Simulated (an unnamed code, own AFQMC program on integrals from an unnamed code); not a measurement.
**BSiH (singlet): AFQMC on the coupled-cluster ladder at distance Si1–B2 = 5.606 Å, 6-31G**

How near does AFQMC come to the top of the ladder for BSiH (singlet)?

Method: 6-31G, frozen cores; program: unnamed code, Gaussian basis, and an in-house AFQMC program on its integrals; all values are calculated.

The runs, in order: Full CI; PBE (unrestricted); CCSD(T) on RHF; r2SCAN (unrestricted); PBE0 (unrestricted); B3LYP (unrestricted); Full CI; wB97M-V (unrestricted); B2PLYP (unrestricted); CCSDT(Q) on RHF; CCSDTQ on RHF; UHF; CCSD(T) on UHF; Full CI; Full CI (triplet); CCSDT(Q) on UHF; CCSDTQ on UHF; Phaseless AFQMC, CISD trial on UHF; Free-projection AFQMC, CID trial on UHF.

9 further runs of the same task are left out: 9 that didn't finish.

**1. What is computed**

The geometry derives from a PBE0/def2-TZVP stationary point (not a proven minimum). One bond is set to the value named and the two fragments are kept rigid.

3 atoms, charge 0, spin multiplicity 1.

Atoms are counted from 1 here; the program's logs count them from 0.

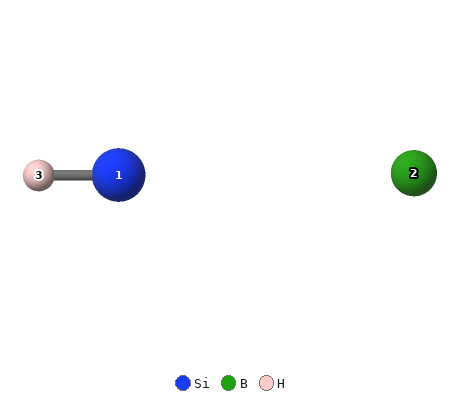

The structure; silicon blue, boron green, hydrogen pink; atoms are numbered from 1 in the order of the file.

**2. Full CI**

in.yaml

```yaml
crystal:
  periodic: [false, false, false]
  atoms:
    - {symbol: Si, position_ang: [0.000000, 0.000000, 1.363378]}
    - {symbol: B, position_ang: [0.000000, 0.000000, -4.242622]}
    - {symbol: H, position_ang: [0.000000, 0.000000, 2.879243]}
basis:
  gaussian: {orbitals: 6-31G}
correlation: {method: fci, electrons: outside_noble_gas}
```

On the command line:

```sh
> dft run in.yaml --threads 1 --pin off --events-out ev --progress --plain --max-ram 16896MiB --backend cuda --devices 0, --max-vram 18GiB
```

The log of the run (excerpt; [...] marks lines left out):

```text
Functional definition: HF
  name "HF"
  cite "Fock, Z. Phys. 61, 126 (1930) doi:10.1007/BF01340294"
  parent pbe
[...]
482 factors; integrals over basis functions are off by at most 1.2e-7 eV
[...]
mean field -8537.98801893 eV, -313.7652724394 hartree, gradient 2.0e-6 eV, S^2 0.000000; 16 other end points of the search recorded, 0 dependent functions left out; unrestricted orbitals would lower it
determinant -8537.98343843 eV, -313.7651041091 hartree, with singles and doubles -8543.18442358 eV, -313.9562367883 hartree
determinant -8537.91383235 eV, -313.7625461331 hartree, with singles and doubles -8543.15087943 eV, -313.9550040636 hartree
determinant -8537.98343843 eV, -313.7651041091 hartree, with singles and doubles -8544.15528213 eV, -313.9919151816 hartree
determinant -8537.91383235 eV, -313.7625461331 hartree, with singles and doubles -8544.15440113 eV, -313.9918828057 hartree
unrestricted determinant -8541.97055725 eV, -313.9116280232 hartree, S^2 1.0037
6 core orbitals not correlated: weight in the atoms' cores, before any rotation towards them, 1.000 or more for the frozen orbitals, at most 0.000 for the correlated occupied ones
reference -8537.98343843 eV, -313.7651041091 hartree; 4, 4 occupied and 14, 14 virtual orbitals, 482 factors
state -8544.35008861 eV, -313.9990741880 hartree
Total energy: -8544.35008861 eV, -313.9990741880 hartree
```

Run time: 20 s. Hardware: 1 × NVIDIA H100 80GB HBM3 with 1 thread of AMD EPYC 7R13 (Zen 3), shared host; peak host memory 1.5 GiB.

From the report: 2,340,352 determinants, symmetry A2.

**3. PBE (unrestricted)**

in.yaml: that of step 2 with these lines changed.

```diff
@@ -8,2 +8,4 @@
   gaussian: {orbitals: 6-31G}
-correlation: {method: fci, electrons: outside_noble_gas}
+magnetization: {spin_polarized: true, initial_magnetization: 0}
+hamiltonian: {xc: {name: PBE}}
+output: {orbitals: {seedname: orbitals}}
```

On the command line:

```sh
> dft run in.yaml --threads 1 --pin off --events-out ev --progress --plain --max-ram 5632MiB --backend cpu
```

The log of the run (excerpt; [...] marks lines left out):

```text
Functional definition: PBE
  name "PBE"
  cite "Perdew, Burke & Ernzerhof, Phys. Rev. Lett. 77, 3865 (1996) doi:10.1103/PhysRevLett.77.3865"
  parent pbe
[...]
298 factors; integrals over basis functions are off by at most 2.4e-4 eV
[...]
mean field -8555.24262667 eV, -314.3993675786 hartree, gradient 7.3e-7 eV, S^2 1.000792; 19 other end points of the search recorded, 0 dependent functions left out
reference -8555.24266544 eV, -314.3993690032 hartree; 10, 10 occupied and 14, 14 virtual orbitals, 298 factors
Total energy: -8555.24266544 eV, -314.3993690032 hartree
```

Run time: 8 s. Hardware: 1 thread of AMD EPYC 7R13 (Zen 3), shared host; peak memory 1.5 GiB.

From the report: ⟨S²⟩ of the determinant 1.001 (pure singlet: 0.00). The determinant is far from a pure spin state, so its energy mixes those of several spin states (harmless only where they are near-degenerate, as at dissociation).

**4. CCSD(T) on RHF**

in.yaml: that of step 3 with these lines changed.

```diff
@@ -8,4 +8,3 @@
   gaussian: {orbitals: 6-31G}
-magnetization: {spin_polarized: true, initial_magnetization: 0}
-hamiltonian: {xc: {name: PBE}}
-output: {orbitals: {seedname: orbitals}}
+magnetization: {spin_polarized: false}
+correlation: {method: ccsd_t, electrons: outside_noble_gas, hamiltonian_folder: ham}
```

On the command line:

```sh
> dft run in.yaml --threads 1 --pin off --events-out ev --progress --plain --max-ram 16896MiB --backend cuda --devices 0, --max-vram 18GiB
```

The log of the run (excerpt; [...] marks lines left out):

```text
Functional definition: HF
  name "HF"
  cite "Fock, Z. Phys. 61, 126 (1930) doi:10.1007/BF01340294"
  parent pbe
[...]
298 factors; integrals over basis functions are off by at most 2.4e-4 eV
[...]
mean field -8537.98800019 eV, -313.7652717507 hartree, gradient 1.2e-7 eV, S^2 0.000000; 19 other end points of the search recorded, 0 dependent functions left out; unrestricted orbitals would lower it
[...]
reference -8537.98800019 eV, -313.7652717507 hartree; 4, 4 occupied and 14, 14 virtual orbitals, 298 factors
second order -4.78400373 eV of doubles, -0.00000000 eV of singles
cycle   1  -3.18999584 eV  change    -1.2e0 eV  update   1.7e-1
[...]
cycle  31  -6.16263697 eV  change    2.8e-6 eV  update   1.2e-6
perturbative correction -0.35561811 eV, -0.0130687244 hartree
WARN: these amplitudes may be one of several solutions (largest doubles amplitude 0.99, level shift 8.67 eV)
Total energy: -8544.50625526 eV, -314.0048132066 hartree
```

It took 21 s on 1 × NVIDIA H100 80GB HBM3 with 1 thread of AMD EPYC 7R13 (Zen 3), shared host; peak host memory 1.5 GiB.

From the report: correlation -6.5183 eV; T1 0.073; largest double amplitude 0.99. The report flags that the cluster equations may have other roots.

This run also writes the integrals to the folder ham.

**5. r2SCAN (unrestricted)**

in.yaml: that of step 4 with these lines changed.

```diff
@@ -8,3 +8,3 @@
   gaussian: {orbitals: 6-31G}
-magnetization: {spin_polarized: false}
-correlation: {method: ccsd_t, electrons: outside_noble_gas, hamiltonian_folder: ham}
+magnetization: {spin_polarized: true, initial_magnetization: 0}
+hamiltonian: {xc: {name: r2SCAN}}
```

On the command line:

```sh
> dft run in.yaml --threads 1 --pin off --events-out ev --progress --plain --max-ram 5632MiB --backend cpu
```

The log of the run (excerpt; [...] marks lines left out):

```text
Functional definition: r2SCAN
  name "r2SCAN"
  cite "Furness, Kaplan, Ning, Perdew & Sun, J. Phys. Chem. Lett. 11, 8208 (2020) doi:10.1021/acs.jpclett.0c02405"
  cite "Furness, Kaplan, Ning, Perdew & Sun, J. Phys. Chem. Lett. 11, 9248 (2020) doi:10.1021/acs.jpclett.0c03077"
  parent r2scan
[...]
298 factors; integrals over basis functions are off by at most 2.4e-4 eV
[...]
mean field -8559.18422445 eV, -314.5442186251 hartree, gradient 1.6e-6 eV, S^2 1.002014; 21 other end points of the search recorded, 0 dependent functions left out
reference -8559.18423759 eV, -314.5442191080 hartree; 10, 10 occupied and 14, 14 virtual orbitals, 298 factors
Total energy: -8559.18423759 eV, -314.5442191080 hartree
```

It took 14 s on 1 thread of AMD EPYC 7R13 (Zen 3), shared host; peak memory 1.5 GiB.

From the report: ⟨S²⟩ of the determinant 1.002 (pure singlet: 0.00). The determinant is far from a pure spin state, so its energy mixes those of several spin states (harmless only where they are near-degenerate, as at dissociation).

**6. PBE0 (unrestricted)**

in.yaml: that of step 5 with these lines changed.

```diff
@@ -9,2 +9,3 @@
 magnetization: {spin_polarized: true, initial_magnetization: 0}
-hamiltonian: {xc: {name: r2SCAN}}
+hamiltonian: {xc: {name: PBE0}}
+output: {orbitals: {seedname: orbitals}}
```

Launched as before.

The log of the run (excerpt; [...] marks lines left out):

```text
Functional definition: PBE0
  name "PBE0"
  cite "Adamo & Barone, J. Chem. Phys. 110, 6158 (1999) doi:10.1063/1.478522"
  cite "Perdew, Burke & Ernzerhof, Phys. Rev. Lett. 77, 3865 (1996) doi:10.1103/PhysRevLett.77.3865"
  parent pbe
[...]
298 factors; integrals over basis functions are off by at most 2.4e-4 eV
[...]
mean field -8556.22178335 eV, -314.4353509227 hartree, gradient 3.2e-6 eV, S^2 1.001170; 14 other end points of the search recorded, 0 dependent functions left out
reference -8556.22181244 eV, -314.4353519917 hartree; 10, 10 occupied and 14, 14 virtual orbitals, 298 factors
Total energy: -8556.22181244 eV, -314.4353519917 hartree
```

It took 4.8 s on 1 thread of AMD EPYC 7R13 (Zen 3), shared host; peak memory 1.5 GiB.

From the report: ⟨S²⟩ of the determinant 1.001 (pure singlet: 0.00). The determinant is far from a pure spin state, so its energy mixes those of several spin states (harmless only where they are near-degenerate, as at dissociation).

**7. B3LYP (unrestricted)**

in.yaml: that of step 6 with these lines changed.

```diff
@@ -9,3 +9,2 @@
 magnetization: {spin_polarized: true, initial_magnetization: 0}
-hamiltonian: {xc: {name: PBE0}}
-output: {orbitals: {seedname: orbitals}}
+hamiltonian: {xc: {name: B3LYP}}
```

Launched as before.

The log of the run (excerpt; [...] marks lines left out):

```text
Functional definition: B3LYP
  name "B3LYP"
  cite "Stephens, Devlin, Chabalowski & Frisch, J. Phys. Chem. 98, 11623 (1994) doi:10.1021/j100096a001"
  cite "Becke, Phys. Rev. A 38, 3098 (1988) doi:10.1103/PhysRevA.38.3098"
  cite "Lee, Yang & Parr, Phys. Rev. B 37, 785 (1988) doi:10.1103/PhysRevB.37.785"
  cite "Vosko, Wilk & Nusair, Can. J. Phys. 58, 1200 (1980) doi:10.1139/p80-159"
[...]
298 factors; integrals over basis functions are off by at most 2.4e-4 eV
[...]
mean field -8561.47991997 eV, -314.6285838795 hartree, gradient 3.8e-6 eV, S^2 1.000972; 17 other end points of the search recorded, 0 dependent functions left out
reference -8561.48017053 eV, -314.6285930872 hartree; 10, 10 occupied and 14, 14 virtual orbitals, 298 factors
Total energy: -8561.48017053 eV, -314.6285930872 hartree
```

Wall time 6 s (1 thread of AMD EPYC 7R13 (Zen 3), shared host); peak memory 1.5 GiB.

From the report: ⟨S²⟩ of the determinant 1.001 (pure singlet: 0.00). The determinant is far from a pure spin state, so its energy mixes those of several spin states (harmless only where they are near-degenerate, as at dissociation).

**8. Full CI**

in.yaml

```yaml
hamiltonian:
  integrals:
    folder: ../ham
correlation: {method: fci}
```

On the command line:

```sh
> dft run in.yaml --threads 1 --pin off --events-out ev --progress --plain --max-ram 16896MiB --backend cuda --devices 0, --max-vram 18GiB
```

The log of the run:

```text
Functional definition: HF
  name "HF"
  cite "Fock, Z. Phys. 61, 126 (1930) doi:10.1007/BF01340294"
  parent pbe
  exchange = exact_x
  correlation = 0
reference -8537.98800019 eV, -313.7652717507 hartree; 4, 4 occupied and 14, 14 virtual orbitals, 298 factors
state -8544.35006079 eV, -313.9990731657 hartree
Total energy: -8544.35006079 eV, -313.9990731657 hartree
```

Run time: 14 s. Hardware: 1 × NVIDIA H100 80GB HBM3 with 1 thread of AMD EPYC 7R13 (Zen 3), shared host; peak host memory 1.5 GiB.

From the report: 9,363,600 determinants.

**9. wB97M-V (unrestricted)**

in.yaml

```yaml
crystal:
  periodic: [false, false, false]
  atoms:
    - {symbol: Si, position_ang: [0.000000, 0.000000, 1.363378]}
    - {symbol: B, position_ang: [0.000000, 0.000000, -4.242622]}
    - {symbol: H, position_ang: [0.000000, 0.000000, 2.879243]}
basis:
  gaussian: {orbitals: 6-31G}
magnetization: {spin_polarized: true, initial_magnetization: 0}
hamiltonian: {xc: {name: wB97M-V}}
output: {orbitals: {seedname: orbitals}}
```

On the command line:

```sh
> dft run in.yaml --threads 1 --pin off --events-out ev --progress --plain --max-ram 5632MiB --backend cpu
```

The log of the run (excerpt; [...] marks lines left out):

```text
Functional definition: wB97M-V
  name "wB97M-V"
  cite "Mardirossian & Head-Gordon, J. Chem. Phys. 144, 214110 (2016) doi:10.1063/1.4952647"
  cite "Becke, J. Chem. Phys. 107, 8554 (1997) doi:10.1063/1.475007"
  cite "Vydrov & Van Voorhis, J. Chem. Phys. 133, 244103 (2010) doi:10.1063/1.3521275"
  # Of w^i u^j: cxij and so on, Table III.
[...]
  gx(w, u) = 1 - cx + cx01*u + cx10*w
[...]
298 factors; integrals over basis functions are off by at most 2.4e-4 eV
116 factors; integrals over basis functions are off by at most 1.3e-5 eV
[...]
mean field -8559.79428032 eV, -314.5666377647 hartree, gradient 4.2e-6 eV, S^2 1.000798; 11 other end points of the search recorded, 0 dependent functions left out
reference -8559.79432045 eV, -314.5666392396 hartree; 10, 10 occupied and 14, 14 virtual orbitals, 298 factors
Total energy: -8559.79432045 eV, -314.5666392396 hartree
```

Run time: 20 s. Hardware: 1 thread of AMD EPYC 7R13 (Zen 3), shared host; peak memory 1.5 GiB.

From the report: ⟨S²⟩ of the determinant 1.001 (pure singlet: 0.00). The determinant is far from a pure spin state, so its energy mixes those of several spin states (harmless only where they are near-degenerate, as at dissociation).

**10. B2PLYP (unrestricted)**

in.yaml: that of step 9 with these lines changed.

```diff
@@ -9,3 +9,3 @@
 magnetization: {spin_polarized: true, initial_magnetization: 0}
-hamiltonian: {xc: {name: wB97M-V}}
-output: {orbitals: {seedname: orbitals}}
+hamiltonian: {xc: {name: B2PLYP}}
+correlation: {electrons: outside_noble_gas}
```

Launched as before.

The log of the run (excerpt; [...] marks lines left out):

```text
Functional definition: B2PLYP
  name "B2PLYP"
  cite "Grimme, J. Chem. Phys. 124, 034108 (2006) doi:10.1063/1.2148954"
  cite "Becke, Phys. Rev. A 38, 3098 (1988) doi:10.1103/PhysRevA.38.3098"
  cite "Lee, Yang & Parr, Phys. Rev. B 37, 785 (1988) doi:10.1103/PhysRevB.37.785"
[...]
298 factors; integrals over basis functions are off by at most 2.4e-4 eV
[...]
mean field -8555.55828843 eV, -314.4109679340 hartree, gradient 1.3e-6 eV, S^2 1.001661; 15 other end points of the search recorded, 0 dependent functions left out
6 core orbitals not correlated: weight in the atoms' cores, before any rotation towards them, 1.000 or more for the frozen orbitals, at most 0.000 for the correlated occupied ones
reference -8555.55844718 eV, -314.4109737682 hartree; 4, 4 occupied and 14, 14 virtual orbitals, 298 factors
second order -1.90736757 eV of doubles, -0.00000000 eV of singles
Total energy: -8556.07343643 eV, -314.4298992738 hartree
```

Wall time 4.7 s (1 thread of AMD EPYC 7R13 (Zen 3), shared host); peak memory 1.5 GiB.

From the report: ⟨S²⟩ of the determinant 1.002 (pure singlet: 0.00). The determinant is far from a pure spin state, so its energy mixes those of several spin states (harmless only where they are near-degenerate, as at dissociation).

**11. CCSDT(Q) on RHF**

in.yaml: that of step 10 with these lines changed.

```diff
@@ -8,4 +8,3 @@
   gaussian: {orbitals: 6-31G}
-magnetization: {spin_polarized: true, initial_magnetization: 0}
-hamiltonian: {xc: {name: B2PLYP}}
-correlation: {electrons: outside_noble_gas}
+magnetization: {spin_polarized: false}
+correlation: {method: ccsdt_q, electrons: outside_noble_gas}
```

On the command line:

```sh
> dft run in.yaml --threads 1 --pin off --events-out ev --progress --plain --max-ram 16896MiB --backend cuda --devices 0, --max-vram 18GiB
```

The log of the run (excerpt; [...] marks lines left out):

```text
Functional definition: HF
  name "HF"
  cite "Fock, Z. Phys. 61, 126 (1930) doi:10.1007/BF01340294"
  parent pbe
[...]
482 factors; integrals over basis functions are off by at most 1.2e-7 eV
[...]
mean field -8537.98801893 eV, -313.7652724394 hartree, gradient 2.0e-6 eV, S^2 0.000000; 19 other end points of the search recorded, 0 dependent functions left out; unrestricted orbitals would lower it
[...]
reference -8537.98801893 eV, -313.7652724394 hartree; 4, 4 occupied and 14, 14 virtual orbitals, 482 factors
second order -4.78404881 eV of doubles, -0.00000000 eV of singles
cycle   1  -3.19001462 eV  change    -1.2e0 eV  update   1.7e-1
[...]
cycle 183  -6.35707329 eV  change   -1.8e-7 eV  update   2.5e-7
perturbative correction 0.03435197 eV, 0.0012624115 hartree
WARN: these amplitudes may be one of several solutions (largest doubles amplitude 1.03, level shift 8.67 eV)
Total energy: -8544.31074025 eV, -313.9976281624 hartree
```

It took 26 s on 1 × NVIDIA H100 80GB HBM3 with 1 thread of AMD EPYC 7R13 (Zen 3), shared host; peak host memory 1.5 GiB.

From the report: correlation -6.3227 eV; T1 0.205; largest double amplitude 1.03. The report flags that the cluster equations may have other roots.

**12. CCSDTQ on RHF**

in.yaml: that of step 11 with these lines changed.

```diff
@@ -9,2 +9,2 @@
 magnetization: {spin_polarized: false}
-correlation: {method: ccsdt_q, electrons: outside_noble_gas}
+correlation: {method: ccsdtq, electrons: outside_noble_gas}
```

The command is unchanged.

The log of the run:

```text
Functional definition: HF
  name "HF"
  cite "Fock, Z. Phys. 61, 126 (1930) doi:10.1007/BF01340294"
  parent pbe
  exchange = exact_x
  correlation = 0
482 factors; integrals over basis functions are off by at most 1.2e-7 eV
mean field evaluation 1: about -8535.1938 eV, gradient 1.1e1 eV
mean field evaluation 2: about -8535.1944 eV, gradient 1.1e1 eV
mean field evaluation 4: about -8537.8504 eV, gradient 3.0e0 eV
mean field evaluation 8: about -8537.9787 eV, gradient 8.7e-1 eV
mean field evaluation 16: about -8537.9446 eV, gradient 2.0e0 eV
mean field evaluation 32: about -8537.9880 eV, gradient 3.5e-6 eV
mean field evaluation 64: about -8537.9835 eV, gradient 1.3e-3 eV
mean field evaluation 96: about -8536.8018 eV, gradient 1.2e1 eV
mean field evaluation 128: about -8537.9459 eV, gradient 1.0e-1 eV
mean field evaluation 160: about -8537.9835 eV, gradient 9.5e-3 eV
mean field evaluation 192: about -8537.9879 eV, gradient 4.3e-3 eV
mean field evaluation 224: about -8537.9880 eV, gradient 1.1e-2 eV
mean field evaluation 256: about -8534.2175 eV, gradient 7.3e-1 eV
mean field evaluation 288: about -8537.9718 eV, gradient 1.7e-1 eV
mean field evaluation 320: about -8520.1948 eV, gradient 5.8e0 eV
mean field evaluation 352: about -8533.9781 eV, gradient 2.6e1 eV
mean field evaluation 384: about -8533.4979 eV, gradient 2.3e0 eV
mean field evaluation 416: about -8519.3503 eV, gradient 1.6e-2 eV
mean field evaluation 448: about -8534.2274 eV, gradient 1.4e-4 eV
mean field evaluation 480: about -8529.8241 eV, gradient 6.0e0 eV
mean field evaluation 512: about -8534.2274 eV, gradient 1.6e-3 eV
mean field -8537.98801893 eV, -313.7652724394 hartree, gradient 2.0e-6 eV, S^2 0.000000; 19 other end points of the search recorded, 0 dependent functions left out; unrestricted orbitals would lower it
[... 12 lines left out ...]
determinant -8537.98801893 eV, -313.7652724394 hartree, with singles and doubles -8543.18533806 eV, -313.9562703946 hartree
determinant -8537.98343843 eV, -313.7651041091 hartree, with singles and doubles -8543.18442382 eV, -313.9562367972 hartree
determinant -8537.91383235 eV, -313.7625461331 hartree, with singles and doubles -8543.15087943 eV, -313.9550040636 hartree
determinant -8536.18056146 eV, -313.6988496027 hartree, with no singles and doubles
determinant -8535.97340430 eV, -313.6912367173 hartree, with no singles and doubles
determinant -8530.09859480 eV, -313.4753414505 hartree, with singles and doubles -8537.03627083 eV, -313.7302963420 hartree
determinant -8530.02720189 eV, -313.4727178092 hartree, with singles and doubles -8537.35554607 eV, -313.7420294905 hartree
determinant -8537.98801893 eV, -313.7652724394 hartree, with singles and doubles -8544.15067836 eV, -313.9917459964 hartree
determinant -8537.98343843 eV, -313.7651041091 hartree, with singles and doubles -8544.15528176 eV, -313.9919151681 hartree
determinant -8537.91383235 eV, -313.7625461331 hartree, with singles and doubles -8544.15440113 eV, -313.9918828057 hartree
determinant -8537.98343843 eV, -313.7651041091 hartree, with singles and doubles -8543.18442304 eV, -313.9562367682 hartree
determinant -8537.98343843 eV, -313.7651041091 hartree, with singles and doubles -8544.15528235 eV, -313.9919151900 hartree
[... 1 line left out ...]
unrestricted determinant -8541.97055725 eV, -313.9116280235 hartree, S^2 1.0037
6 core orbitals not correlated: weight in the atoms' cores, before any rotation towards them, 1.000 or more for the frozen orbitals, at most 0.000 for the correlated occupied ones
[... 1 line left out ...]
second order -4.78404881 eV of doubles, -0.00000000 eV of singles
[... 299 lines left out ...]
the amplitudes didn't converge, or were refused; trying again from the screening CCSD amplitudes
[... 299 lines left out ...]
Error: not converged in 300 cycles: update norm 3.143e-3, energy change -1.632e-5 eV, smallest ratio of the change in the update to the step in singles and doubles: 1.3e-2
```

Wall time 39 s (1 × NVIDIA H100 80GB HBM3 with 1 thread of AMD EPYC 7R13 (Zen 3), shared host); peak host memory 1.5 GiB.

The run did not converge; it gives no energy for the table.

**13. UHF**

in.yaml: that of step 12 with these lines changed.

```diff
@@ -8,3 +8,4 @@
   gaussian: {orbitals: 6-31G}
-magnetization: {spin_polarized: false}
-correlation: {method: ccsdtq, electrons: outside_noble_gas}
+magnetization: {spin_polarized: true, initial_magnetization: 0}
+hamiltonian: {xc: hf}
+output: {orbitals: {seedname: orbitals}}
```

The command is unchanged.

The log of the run (excerpt; [...] marks lines left out):

```text
Functional definition: HF
  name "HF"
  cite "Fock, Z. Phys. 61, 126 (1930) doi:10.1007/BF01340294"
  parent pbe
[...]
298 factors; integrals over basis functions are off by at most 2.4e-4 eV
[...]
mean field -8541.97053548 eV, -313.9116272232 hartree, gradient 1.7e-6 eV, S^2 1.003666; 10 other end points of the search recorded, 0 dependent functions left out
reference -8541.97053548 eV, -313.9116272232 hartree; 10, 10 occupied and 14, 14 virtual orbitals, 298 factors
Total energy: -8541.97053548 eV, -313.9116272232 hartree
```

Run time: 1.7 s. Hardware: 1 × NVIDIA H100 80GB HBM3 with 1 thread of AMD EPYC 7R13 (Zen 3), shared host; peak host memory 1.5 GiB.

From the report: ⟨S²⟩ of the determinant 1.004 (pure singlet: 0.00). The determinant is far from a pure spin state, so its energy mixes those of several spin states (harmless only where they are near-degenerate, as at dissociation).

(Continued in part 2 of 2.)
